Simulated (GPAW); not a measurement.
## Se K ELNES/XANES of Se on a S site in Ta2CS2 from DFT

Aim: near-edge spectra at the defect, next to it and farther off in Se on a S site in Ta2CS2.

Method: X-ray absorption from dipole matrix elements to empty bands, plane-wave PAW PBE, without spin-orbit coupling, in GPAW 26.7.0.

## Step 1: Set-up

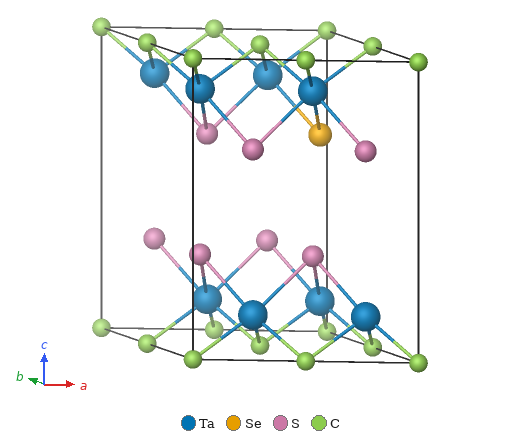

The cell as given, slightly off an axis (tantalum blue, selenium orange, sulfur pink, carbon green). Bonds to atoms that aren't drawn are left out. Some periodic images of atoms are drawn too.

The cell holds 20 atoms: 8 Ta, 1 Se, 7 S and 4 C. Cell: a = 6.574 Å, b = 6.574 Å, c = 8.824 Å, α = 90.0°, β = 90.0°, γ = 120.0°. It derives from Ta2CS2. Se on a S site, neutral, in a 20-site supercell of Ta2CS2.

Coordinates:

```cif
data_structure
_symmetry_space_group_name_H-M 'P 1'
_symmetry_Int_Tables_number 1
_cell_length_a 6.5735
_cell_length_b 6.5735
_cell_length_c 8.8237
_cell_angle_alpha 90.000
_cell_angle_beta 90.000
_cell_angle_gamma 120.000
_cell_volume 330.20
loop_
_atom_site_label
_atom_site_type_symbol
_atom_site_fract_x
_atom_site_fract_y
_atom_site_fract_z
_atom_site_occupancy
Ta1 Ta 0.66939 0.83306 0.86481 1
Ta2 Ta 0.66765 0.33641 0.86433 1
Ta3 Ta 0.16766 0.83251 0.86592 1
Ta4 Ta 0.16667 0.33333 0.86583 1
Ta5 Ta 0.83333 0.66667 0.13417 1
Ta6 Ta 0.83333 0.16667 0.13417 1
Ta7 Ta 0.33333 0.66667 0.13417 1
Ta8 Ta 0.33333 0.16667 0.13417 1
Se9 Se 0.83371 0.66493 0.68669 1
S10 S 0.83333 0.16667 0.68412 1
S11 S 0.33333 0.66667 0.68412 1
S12 S 0.33333 0.16667 0.68412 1
S13 S 0.66667 0.83333 0.31588 1
S14 S 0.66667 0.33333 0.31588 1
S15 S 0.16667 0.83333 0.31588 1
S16 S 0.16667 0.33333 0.31588 1
C17 C 0.00000 0.00000 0.00000 1
C18 C 0.00000 0.50000 0.00000 1
C19 C 0.50000 0.00000 0.00000 1
C20 C 0.50000 0.50000 0.00000 1
```

## Step 2: Relaxation

Bond lengths around the absorber set the edge shape, so the atoms are relaxed before any spectrum.

relax.py reads:

```python
import numpy as np
from ase import Atoms
from ase.parallel import parprint, paropen
from gpaw import GPAW, PW, FermiDirac, Mixer, MixerDif, setup_paths
from ase.optimize import BFGS

atoms = Atoms('Ta8SeS7C4',
    cell=[[3.28676452, -5.69284314, 0],
     [-6.57352904, 0, 0],
     [0, 0, -8.82369465]],
    scaled_positions=[[0.6693929, 0.8330605, 0.8648121],
     [0.6676498, 0.3364097, 0.864329],
     [0.1676602, 0.832513, 0.8659205],
     [0.1666667, 0.3333333, 0.8658251],
     [0.8333333, 0.6666667, 0.1341749],
     [0.8333333, 0.1666667, 0.1341749],
     [0.3333333, 0.6666667, 0.1341749],
     [0.3333333, 0.1666667, 0.1341749],
     [0.8337123, 0.664927, 0.686693],
     [0.8333333, 0.1666667, 0.6841193],
     [0.3333333, 0.6666667, 0.6841193],
     [0.3333333, 0.1666667, 0.6841193],
     [0.6666667, 0.8333333, 0.3158807],
     [0.6666667, 0.3333333, 0.3158807],
     [0.1666667, 0.8333333, 0.3158807],
     [0.1666667, 0.3333333, 0.3158807],
     [0, 0, 0],
     [0, 0.5, 0],
     [0.5, 0, 0],
     [0.5, 0.5, 0]],
    pbc=True)
atoms.calc = GPAW(legacy_gpaw=True, mode=PW(400, force_complex_dtype=True), xc='PBE', setups={},
    kpts={'size': (3, 3, 2), 'gamma': True}, occupations=FermiDirac(0.08),
    charge=0, mixer=Mixer(0.1, 5, 50), maxiter=150,
    convergence={'density': 0.0001, 'eigenstates': 1e-6}, txt='relax.txt')
steps = []
opt = BFGS(atoms, logfile='-')
opt.attach(lambda: steps.append([atoms.get_potential_energy(), float(np.linalg.norm(atoms.get_forces(), axis=1).max())]))
done = opt.run(fmax=0.06, steps=35)
out = dict(done=bool(done), steps=steps, frac=atoms.get_scaled_positions().tolist())
import json
with paropen('out.json', 'w') as f:
    json.dump(out, f)
```

On the command line:

```sh
$ OMP_NUM_THREADS=1 mpirun -n 4 gpaw python relax.py
```

Numbers of over 12 decimals in the logs are rounded to 6 here.

Output:

```text
Input parameters:
  convergence: {density: 0.0001,
                eigenstates: 1e-06}
  kpts: {gamma: True,
         size: (3, 3, 2)}
  maxiter: 150
  mixer: {backend: pulay,
          beta: 0.1,
          method: separate,
          nmaxold: 5,
          weight: 50}
  mode: {ecut: 400.0,
         force_complex_dtype: True,
         name: pw}
  occupations: {fixmagmom: False,
                name: fermi-dirac,
[...]
Forces in eV/Ang:
[...]
18 C    -0.00259   -0.00412    0.05253
 19 C    -0.00110    0.00125   -0.00650
Step     Time          Energy          fmax
BFGS:    0 22:52:25     -165.649457        3.807302
BFGS:    1 22:53:42     -165.930277        2.279697
BFGS:    2 22:54:53     -166.068766        0.827785
BFGS:    3 22:55:51     -166.090920        0.396855
[...]
BFGS:    7 22:59:06     -166.117684        0.079775
BFGS:    8 22:59:48     -166.118001        0.052760
[key lines of the parts left out:]
Converged after 6 iterations.
Dipole moment: (0.204330, -0.913702, 0.976143) |e|*Ang
Free energy:   -166.118001
Fermi level: 8.91831
```

It took 10 min on 4 MPI ranks of AMD EPYC (Zen 3), shared host; peak memory 0.32 GiB; 36 min of CPU time.

In 8 steps the energy fell by 466 meV (energies extrapolated to zero smearing) and the largest force to 0.053 eV/Å. Atom 9 (Se; the text counts from 1, the script from 0) is among those that moved most, by 0.20 Å.

## Step 3: The field without a hole

The ground state comes first: it tells whether the system has a gap, which decides how the excited electron is treated.

scf.py reads:

```python
import numpy as np
from ase import Atoms
from ase.parallel import parprint, paropen
from gpaw import GPAW, PW, FermiDirac, Mixer, MixerDif, setup_paths
from gpaw.test import gen
setup_paths.insert(0, '.')
gen('Se', name='nch1s', xcname='PBE', corehole=(1, 0, 0), write_xml=True)
from gpaw.mpi import world
world.barrier()

atoms = Atoms('Ta8SeS7C4',
    cell=[[3.28676452, -5.69284314, 0],
     [-6.57352904, 0, 0],
     [0, 0, -8.82369465]],
    scaled_positions=[[0.6659381, 0.8344337, 0.8673169],
     [0.6657743, 0.3311255, 0.8673338],
     [0.1692334, 0.8344374, 0.8673796],
     [0.1668919, 0.333337, 0.8672809],
     [0.8335539, 0.6666915, 0.1343158],
     [0.8346034, 0.1672219, 0.1352992],
     [0.3330513, 0.6656242, 0.1352983],
     [0.3329787, 0.1672294, 0.1353035],
     [0.8338798, 0.6666844, 0.6635564],
     [0.8336506, 0.1667121, 0.6827251],
     [0.3337347, 0.6665966, 0.6827219],
     [0.3335432, 0.166711, 0.68274],
     [0.6669298, 0.8333005, 0.3188828],
     [0.6668584, 0.3334944, 0.31887],
     [0.166724, 0.8332828, 0.3188577],
     [0.166786, 0.3333428, 0.3195881],
     [0.0001056, 0.9997602, 0.0004182],
     [0.0001118, 0.5001513, 0.0004269],
     [0.5002284, 0.9999692, 0.0014289],
     [0.5004951, 0.5001317, 0.0004101]],
    pbc=True)
atoms.calc = calc = GPAW(legacy_gpaw=True, mode=PW(400, force_complex_dtype=True), xc='PBE', setups={8: 'nch1s'},
    kpts={'size': (3, 3, 2), 'gamma': True}, occupations=FermiDirac(0.05),
    charge=0, mixer=Mixer(0.1, 5, 50), maxiter=150,
    convergence={'density': 0.0001, 'eigenstates': 1e-6}, txt='scf.txt')
energy = atoms.get_potential_energy() + calc.get_reference_energy()
ef = calc.get_fermi_level()
out = dict(energy=energy, fermi=ef, forces=atoms.get_forces().tolist())
parprint(f'all-electron energy {energy:.4f} eV, Fermi level {ef:.4f} eV')
ev = np.array([[calc.get_eigenvalues(k, s) for k in range(len(calc.get_ibz_k_points()))] for s in range(calc.get_number_of_spins())])
out['homo'], out['lumo'], out['counts'] = ev[ev < ef].max(), ev[ev > ef].min(), sorted(set((ev < ef).sum((0, 2)).tolist()))
out['filled'] = (ev[:, 0] < ef).sum(1).tolist()
import json
with paropen('out.json', 'w') as f:
    json.dump(out, f)
```

On the command line:

```sh
$ OMP_NUM_THREADS=1 mpirun -n 4 gpaw python scf.py
```

Output:

```text
Input parameters:
  convergence: {density: 0.0001,
                eigenstates: 1e-06}
  kpts: {gamma: True,
         size: (3, 3, 2)}
  maxiter: 150
  mixer: {backend: pulay,
          beta: 0.1,
          method: separate,
          nmaxold: 5,
          weight: 50}
  mode: {ecut: 400.0,
         force_complex_dtype: True,
         name: pw}
  occupations: {fixmagmom: False,
                name: fermi-dirac,
                width: 0.05}
  setups: {8: nch1s}
  xc: PBE

Initialize ...

[... PAW data sets ...]

Reference energy: -3539596.915929  # eV

Spin-paired calculation

[... convergence settings ...]
Symmetries present (total): 1
  [... symmetry matrices ...]

18 k-points: 3 x 3 x 2 Monkhorst-Pack grid + [0.000000,0.000000,1/4]
10 k-points in the irreducible part of the Brillouin zone
       k-points in crystal coordinates                weights
   0:     0.00000000    0.00000000    0.00000000          1/18
   1:     0.00000000    0.00000000    0.50000000          1/18
   2:     0.00000000    0.33333333    0.00000000          2/18
   3:     0.00000000    0.33333333    0.50000000          2/18
   4:     0.33333333   -0.33333333    0.00000000          2/18
   5:     0.33333333   -0.33333333    0.50000000          2/18
   6:     0.33333333    0.00000000    0.00000000          2/18
   7:     0.33333333    0.00000000    0.50000000          2/18
   8:     0.33333333    0.33333333    0.00000000          2/18
   9:     0.33333333    0.33333333    0.50000000          2/18

Wave functions: Plane wave expansion
  Cutoff energy: 400.000 eV
  Number of coefficients (min, max): 5940, 6028
  Pulay-stress correction: 0.000000 eV/Ang^3 (de/decut=0.000000)
  Using FFTW library
  Wavefunction extrapolation:
    Improved wavefunction reuse through dual PAW basis

Occupation numbers: Fermi-Dirac:
  width: 0.0500  # eV

Eigensolver
   Davidson(niter=2)

Densities:
  Coarse grid: 32*32*42 grid
  Fine grid: 64*64*84 grid
  Total Charge: 0.000000

Density mixing:
  Method: separate
  Backend: pulay
  Linear mixing parameter: 0.1
  old densities: 5
  Width of damping distribution: 1.1
  Damping of long wavelength oscillations: 50

[... Hamiltonian set-up ...]
Number of atoms: 20
Number of atomic orbitals: 152
Number of bands in calculation: 105
Number of valence electrons: 168
Bands to converge: occupied

... initialized

Initializing position-dependent things.

Density initialized from atomic densities
Creating initial wave functions:
  105 bands from LCAO basis set

          C       C
            C       C
                 Ta      Ta
             S       S
                   Ta      Ta
                S       S

                 S       S
             Ta    SeTa    S

                Ta      Ta

Atomic positions and initial magnetic moments

Positions:
   0 Ta    -3.296392   -3.791081   -7.652939    ( 0.0000,  0.0000,  0.0000)
   1 Ta     0.011580   -3.790149   -7.653089    ( 0.0000,  0.0000,  0.0000)
   2 Ta    -4.928968   -0.963419   -7.653493    ( 0.0000,  0.0000,  0.0000)
   3 Ta    -1.642666   -0.950089   -7.652622    ( 0.0000,  0.0000,  0.0000)
   4 Ta    -1.642821   -4.745292   -1.185162    ( 0.0000,  0.0000,  0.0000)
   5 Ta     1.643907   -4.751266   -1.193839    ( 0.0000,  0.0000,  0.0000)
   6 Ta    -3.280839   -1.896009   -1.193831    ( 0.0000,  0.0000,  0.0000)
[...]
17 C     -3.287392   -0.000636   -0.003767    ( 0.0000,  0.0000,  0.0000)
  18 C     -4.929194   -2.847722   -0.012608    ( 0.0000,  0.0000,  0.0000)
  19 C     -1.642621   -2.849240   -0.003619    ( 0.0000,  0.0000,  0.0000)

Unit cell:
           periodic     x           y           z      points  spacing
  1. axis:    yes    3.286765   -5.692843    0.000000    32     0.1779
  2. axis:    yes   -6.573529    0.000000    0.000000    32     0.1779
  3. axis:    yes    0.000000    0.000000   -8.823695    42     0.2101

  Lengths:   6.573529   6.573529   8.823695
  Angles:   90.000000  90.000000 120.000000

Effective grid spacing dv^(1/3) = 0.1973

iter:   1  -176.249994
iter:   2  -170.862134   -0.76  -1.06
iter:   3  -165.946538   -0.25  -1.15
iter:   4  -166.000870   -1.45  -1.49
iter:   5  -166.047560   -2.27  -1.54
iter:   6  -166.300312   -1.30  -1.62
iter:   7  -166.056434   -2.49  -2.00
iter:   8  -166.202521   -1.70  -2.24
iter:   9  -166.024821   -2.22  -2.13
iter:  10  -166.026586   -3.10  -2.94
iter:  11  -166.027107c  -3.89  -3.06
iter:  12  -166.025818c  -3.87  -3.03
iter:  13  -166.025803c  -4.73  -3.30
iter:  14  -166.025654c  -5.31  -3.47
iter:  15  -166.025644c  -5.64  -3.55
iter:  16  -166.025654c  -5.87  -3.75
iter:  17  -166.025645c  -6.43c -4.28c

Converged after 17 iterations.

Dipole moment: (0.204018, -0.915903, 0.979290) |e|*Ang

Energy contributions relative to reference atoms: (reference = -3539596.915929)

Kinetic:       +143.848609
Potential:     -158.593995
External:        +0.000000
XC:            -149.882382
Entropy (-ST):   -0.081366
Local:           -1.357195
SIC:             +0.000000
--------------------------
Free energy:   -166.066328
Extrapolated:  -166.025645

Showing only first 2 kpts
 Kpt  Band  Eigenvalues  Occupancy
  0    82      8.35977    1.99997
  0    83      8.87344    1.39817
  0    84      8.96250    0.56253
  0    85      8.96258    0.56187

  1    82      8.37231    1.99996
  1    83      8.88866    1.26298
  1    84      8.88920    1.25795
  1    85      9.26732    0.00176

Fermi level: 8.91559

No gap
No difference between direct/indirect transitions

Forces in eV/Ang:
  0 Ta   -0.02818    0.01986   -0.04106
  1 Ta    0.02754    0.01208   -0.04120
  2 Ta   -0.00304   -0.02533   -0.03512
  3 Ta    0.00050   -0.00255   -0.00226
  4 Ta    0.00095   -0.00100   -0.00920
  5 Ta   -0.00117   -0.01678    0.00072
  6 Ta    0.01846    0.00922   -0.00090
[...]
17 C     0.00630   -0.00174   -0.01139
 18 C    -0.00207   -0.00542    0.08079
 19 C    -0.00138    0.00612   -0.01207
Scalar-relativistic atomic PBE calculation for Se (Selenium, Z=34)
Core hole in 1s state (1s occupation: 2.0)
600 radial gridpoints.
|------------------------------------------------|
|------------------------------------------------|
[... the atom generator's iteration count ...]

Energy contributions:
-------------------------
Kinetic:    +2477.789467
XC:           -87.790224
Potential:  -4819.259293
-------------------------
Total:      -2429.260050

state      eigenvalue         ekin         rmax
-----------------------------------------------
1s^2.0 :  -459.242753   587.200225        0.029
2s^2.0 :   -59.035804   114.329805        0.165
2p^6.0 :   -51.951958   111.151680        0.132
3s^2.0 :    -7.842399    26.895981        0.502
3p^6.0 :    -5.622421    24.303443        0.500
3d^10.0:    -1.952373    19.200755        0.453
4s^2.0 :    -0.634914     3.625453        1.511
4p^4.0 :    -0.239319     2.237064        1.809
-----------------------------------------------
(units: Bohr and Hartree)

Generating PAW setup
Kinetic energy of the core from tauc = 2492.234147824692
Cutoffs:
rc(s)=1.600
rc(p)=1.900
rc(d)=1.600
rc(vbar)=1.440
rc(comp)=1.600
rc(nct)=1.900

Kinetic energy of the core states: 2461.590304
Charge: 0.0
Core electrons: 28.0
Valence electrons: 6.0
Pseudo-core charge: 1.078259
Shape function alpha=3.906
Pseudo-electron charge 7.368440
state    eigenvalue         norm
--------------------------------
4s(2) :    -0.634914     1.091049
*s    :     0.365086
4p(4) :    -0.239319     1.027021
*p    :     0.760681
*d    :     0.000000
--------------------------------

Diagonalizing with gridspacing h=0.050

state   all-electron     PAW
-------------------------------
4s:      -0.634914    -0.635422
4p:      -0.239319    -0.239692
*d:                    0.039336
*f:                    0.072876
-------------------------------
all-electron energy -3539762.9416 eV, Fermi level 8.9156 eV
```

Wall time 2.4 min (4 MPI ranks); peak memory 0.31 GiB; 8.7 min of CPU time.

The mesh shows no gap, so the system is treated as a metal and the core electron is put at the Fermi level (neutral cell).

## Step 4: Cell without a hole, the energy reference

The photon energy needs a difference of total energies, so the cell and mesh of the coming hole run are first run without a hole.

scf.py: that of step 3 with these lines changed.

```diff
@@ -36,3 +36,3 @@
 atoms.calc = calc = GPAW(legacy_gpaw=True, mode=PW(400, force_complex_dtype=True), xc='PBE', setups={8: 'nch1s'},
-    kpts={'size': (3, 3, 2), 'gamma': True}, occupations=FermiDirac(0.05),
+    kpts={'size': (3, 3, 2), 'gamma': True}, occupations=FermiDirac(0.1),
     charge=0, mixer=Mixer(0.1, 5, 50), maxiter=150,
```

Output:

```text
Input parameters:
  convergence: {density: 0.0001,
                eigenstates: 1e-06}
  kpts: {gamma: True,
         size: (3, 3, 2)}
  maxiter: 150
  mixer: {backend: pulay,
          beta: 0.1,
          method: separate,
          nmaxold: 5,
          weight: 50}
  mode: {ecut: 400.0,
         force_complex_dtype: True,
         name: pw}
  occupations: {fixmagmom: False,
                name: fermi-dirac,
[...]
4s(2) :    -0.634914     1.091049
*s    :     0.365086
4p(4) :    -0.239319     1.027021
*p    :     0.760681
*d    :     0.000000
--------------------------------

Diagonalizing with gridspacing h=0.050

state   all-electron     PAW
-------------------------------
4s:      -0.634914    -0.635422
4p:      -0.239319    -0.239692
*d:                    0.039336
*f:                    0.072876
-------------------------------
all-electron energy -3539762.9754 eV, Fermi level 8.9220 eV
[key lines of the parts left out:]
Converged after 16 iterations.
Dipole moment: (0.203958, -0.913408, 0.974446) |e|*Ang
Free energy:   -166.153463
Fermi level: 8.92203
```

Elapsed: 2.7 min, on 4 MPI ranks; peak memory 0.31 GiB.

Reference energy: -3539762.975 eV with the cores included.

(Part 1 of 3 ends here.)

[Banner, clock and machine lines of the logs are left out without a mark of their own.]

[Logs are printed without paths, hosts, clocks, repeated set-up lines and the standing remarks that a program may print on its own settings, such as how far it seeks lower states.]

[Hosts, paths, dates, database ids (printed as entryN), source tags and the programs' standing remarks are cut or masked in the printed files.]

[Lists of maxima count a maximum above −3 eV only where it reaches 4 % of the highest in the window and stands out from its surroundings by 2 % of it (1.5 % where it reaches 55 %); shoulders and weaker maxima are passed over, and of the rest the first, up to two pre-edge ones and the few strongest are named.]
